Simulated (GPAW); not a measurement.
# Optical spectrum of SiC (Moissanite), level by level, part 2 of 2

How far do the settings move the optical read-outs of SiC (Moissanite)?

GPAW 26.7.0; DFT, PBE, plane-wave PAW (GPAW data sets), scalar-relativistic, RPA, optical limit.

So far. Step 5 (Scissors of 3 eV): ε∞ goes from 6.76 to 5.17 and the main peak goes from 6.27 to 9.27 eV, at about the same cost with the bands' step included (this step alone took 14 s, against 14 s). Step 6 (ALDA kernel): ε∞ goes from 6.76 to 6.99 and the main peak goes from 6.27 to 6.25 eV, at about the same cost with the bands' step included (this step alone took 18 s, against 14 s).

**7. ALDA kernel with scissors of 0.5 eV (continued)**

Level of this step: DFT, PBE, plane-wave PAW (GPAW data sets), scalar-relativistic, linear-response TDDFT with the ALDA kernel, optical limit (GPAW).

The Im ε, E ∥ x has structure finer than the step of the table below, so its rows give means over 0.5 eV, whole bins alone (the curve runs from 0 to 14.0 eV). Peaks (eV: height): base run 6.28: 16.6, 7.38: 15.7; ALDA kernel with scissors of 0.5 eV 6.76: 18.5.

The runs together, line E ∥ x. The Im ε, E ∥ x by photon energy; means over each step:

| photon energy (eV) | base run | ALDA kernel with scissors of 0.5 eV |
| --- | --- | --- |
| 0.5 | 0.0121 | 0.0106 |
| 1.0 | 0.0250 | 0.0218 |
| 1.5 | 0.0397 | 0.0343 |
| 2.0 | 0.0575 | 0.0491 |
| 2.5 | 0.0807 | 0.0677 |
| 3.0 | 0.113 | 0.0923 |
| 3.5 | 0.164 | 0.128 |
| 4.0 | 0.256 | 0.183 |
| 4.5 | 0.545 | 0.286 |
| 5.0 | 1.83 | 0.615 |
| 5.5 | 4.53 | 2.08 |
| 6.0 | 12.2 | 5.28 |
| 6.5 | 14.4 | 14.1 |
| 7.0 | 13.9 | 15.7 |
| 7.5 | 13.5 | 15.1 |
| 8.0 | 10.7 | 13.8 |
| 8.5 | 9.90 | 11.0 |
| 9.0 | 9.68 | 10.1 |
| 9.5 | 6.80 | 9.69 |
| 10.0 | 5.75 | 6.67 |
| 10.5 | 4.94 | 5.62 |
| 11.0 | 4.71 | 4.84 |
| 11.5 | 3.44 | 4.47 |
| 12.0 | 3.05 | 3.32 |
| 12.5 | 2.26 | 2.95 |
| 13.0 | 2.30 | 2.19 |
| 13.5 | 2.11 | 2.24 |

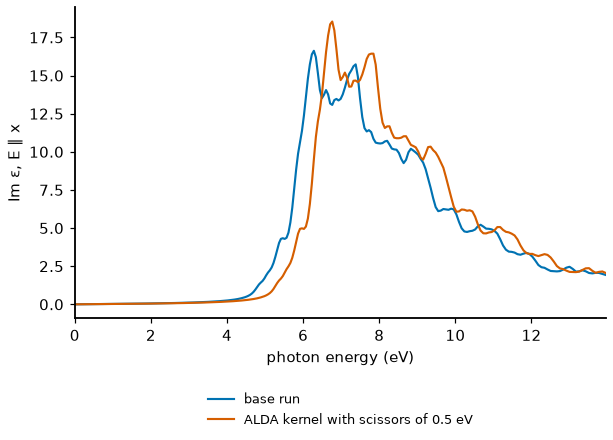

Im ε, E ∥ x, plotted against photon energy.

ε∞ goes from 6.76 to 6.61 and the main peak goes from 6.27 to 6.75 eV, at about the same cost with the bands' step included (this step alone took 18 s, against 14 s). Kernel and scissors change together here, so their effects are mixed.

**8. ALDA kernel with scissors of 1 eV**

The input, df.py:

```python
from gpaw.response.df import DielectricFunction

df = DielectricFunction('full.gpw', frequencies={'type': 'nonlinear', 'domega0': 0.03, 'omega2': 8},
                        ecut=70,
                        eta=0.12,
                        nbands=33,
                        eshift=1,
                        txt='df.txt')
for direction in ['x', 'z']:
    df.get_dielectric_function(xc='ALDA', direction=direction, filename=f'df_{direction}.csv')
```

Started as:

```console
$ OMP_NUM_THREADS=1 python df.py
```

Numbers of over 12 decimals in the logs are rounded to 6 here.

Output:

```text
Using integrator: PointIntegrator
NonLinearFrequencyDescriptor(from 0.000 to 49.084 eV, 463 points)
Nonperiodic BCs:  [False False False]
Using integrator: PointIntegrator
NonLinearFrequencyDescriptor(from 0.000 to 49.084 eV, 463 points)
Nonperiodic BCs:  [False False False]

Calculating chi0 body with:
    Ground state adapter containing:
    Number of spins: 1
    Number of kpoints: 1008
    Number of irreducible kpoints: 112
    Number of completely occupied states: 8
    Number of partially occupied states: 8

    Linear response parametrization:
    q_c: [0.0, 0.0, 0.0]
[...]
Calculating chi0 optical extensions with:
    Ground state adapter containing:
    Number of spins: 1
    Number of kpoints: 1008
    Number of irreducible kpoints: 112
    Number of completely occupied states: 8
    Number of partially occupied states: 8

    Linear response parametrization:
    Number of frequency points: 463
    Planewave cutoff: 70.0
    Number of bands: 33
    Number of planewaves: 55
    Broadening (eta): 0.12
Integrating chi0 head and wings.

Symmetries of q_c:
    Direct symmetries (Uq -> q): 6
    Indirect symmetries (TUq -> q): 6
In total 12 allowed symmetries.

112 groups of equivalent kpoints. 88.888889% reduction.

Integral kind: spectral function wings
```

Run time: 18 s. Hardware: 1 thread of Arm Neoverse V1, shared host; peak memory 0.52 GiB.

This step gave:

* electronic dielectric constant ε∞, mean over x, y and z (by symmetry where fewer were run): 6.287
* main peak of Im epsilon, first axis: 7.251 eV

The Im ε, E ∥ x has structure finer than the step of the table below, so its rows give means over 1 eV, whole bins alone (the curve runs from 0 to 14.0 eV). Peaks (eV: height): base run 6.3: 16.6, 7.4: 15.7; ALDA kernel with scissors of 1 eV 7.3: 18.5, 8.3: 16.4.

The runs together, line E ∥ x. Table of Im ε, E ∥ x by photon energy; means over each step:

| photon energy (eV) | base run | ALDA kernel with scissors of 1 eV |
| --- | --- | --- |
| 1 | 0.0252 | 0.0179 |
| 2 | 0.0582 | 0.0398 |
| 3 | 0.115 | 0.0723 |
| 4 | 0.274 | 0.133 |
| 5 | 2.06 | 0.309 |
| 6 | 11.2 | 2.35 |
| 7 | 14.1 | 12.7 |
| 8 | 10.9 | 15.2 |
| 9 | 9.08 | 11.1 |
| 10 | 5.63 | 9.09 |
| 11 | 4.52 | 5.53 |
| 12 | 2.94 | 4.34 |
| 13 | 2.24 | 2.85 |

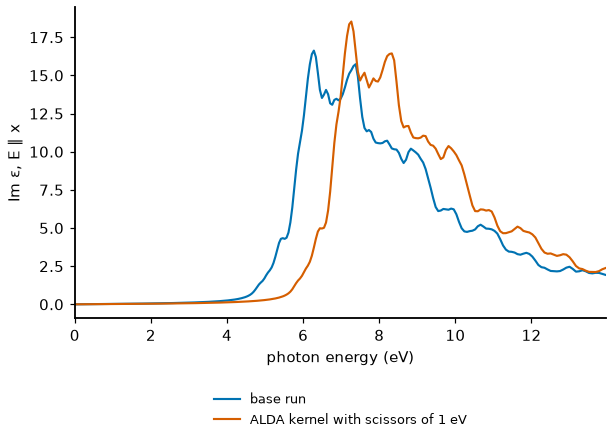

Im ε, E ∥ x, plotted against photon energy.

ε∞ goes from 6.76 to 6.29 and the main peak goes from 6.27 to 7.25 eV, at about the same cost with the bands' step included (this step alone took 18 s, against 14 s). Kernel and scissors change together here, so their effects are mixed.

**9. Cost and result**

Times include the step that made the bands; memory is that of the last step alone.

Times are for 1 thread of Arm Neoverse V1, shared host. The series side by side:

| no. | run | electronic dielectric constant ε∞, mean over x, y and z (by symmetry where fewer were run) | main peak of Im epsilon, first axis (eV) | time | memory (GiB) |
| --- | --- | --- | --- | --- | --- |
| 1 | dielectric function, RPA | 6.757 | 6.274 | 2.5 min | 0.29 |
| 2 | scissors of 2 eV | 5.583 | 8.272 | 2.5 min | 0.29 |
| 3 | scissors of 3 eV | 5.166 | 9.273 | 2.5 min | 0.29 |
| 4 | ALDA kernel | 6.988 | 6.254 | 2.5 min | 0.52 |
| 5 | ALDA kernel with scissors of 0.5 eV | 6.614 | 6.750 | 2.5 min | 0.52 |
| 6 | ALDA kernel with scissors of 1 eV | 6.287 | 7.251 | 2.5 min | 0.52 |

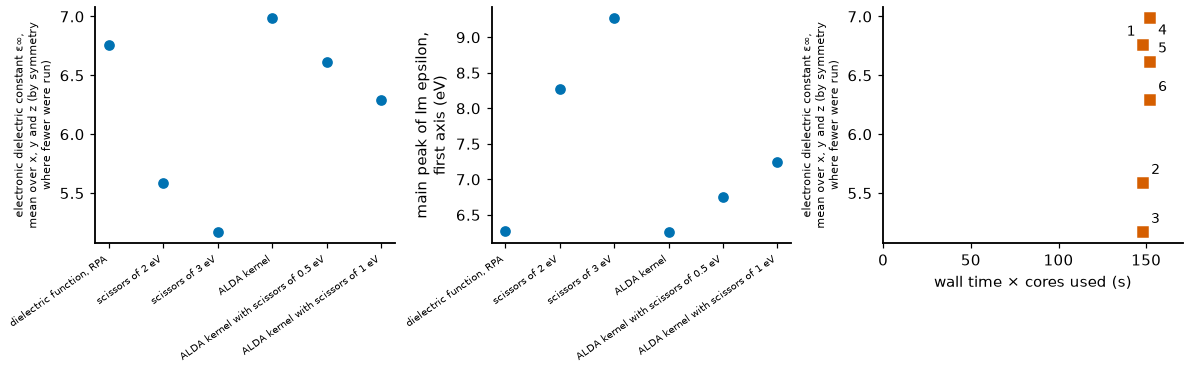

The series as plots; the last panel sets the first result against cost, with the runs numbered as in the table.

**10. Results**

```json
{"electronic dielectric constant ε∞, mean over x, y and z (by symmetry where fewer were run) (RPA)": "6.76", "main peak of Im epsilon, first axis": "6.27 eV"}
```

ε∞ moves most in “scissors of 3 eV” (-24 %), “scissors of 2 eV” (-17 %) and “ALDA kernel with scissors of 1 eV” (-7 %). On the mesh the gap is 2.31 eV and the least direct gap 4.07 eV, so on this mesh the band edges lie at different points. Across the runs of step 9 the electronic dielectric constant ε∞, mean over x, y and z (by symmetry where fewer were run) runs from 5.17 (scissors of 3 eV) to 6.99 (ALDA kernel). In the base spectrum excitons and phonon-assisted transitions are missing; PBE gaps are as a rule too small, which pulls the onset down and ε∞ up. The sum runs over mesh points, so small or evenly spaced maxima can still be ripples of the mesh.

[Machine, clock and banner lines and Python warnings are left out of the logs.]

[Logs are printed without paths, hosts, clocks, repeated set-up lines and the standing remarks that a program may print on its own settings, such as how far it seeks lower states.]

[Hosts, paths, dates, database ids (printed as entryN), source tags and the programs' standing remarks are cut or masked in the printed files.]
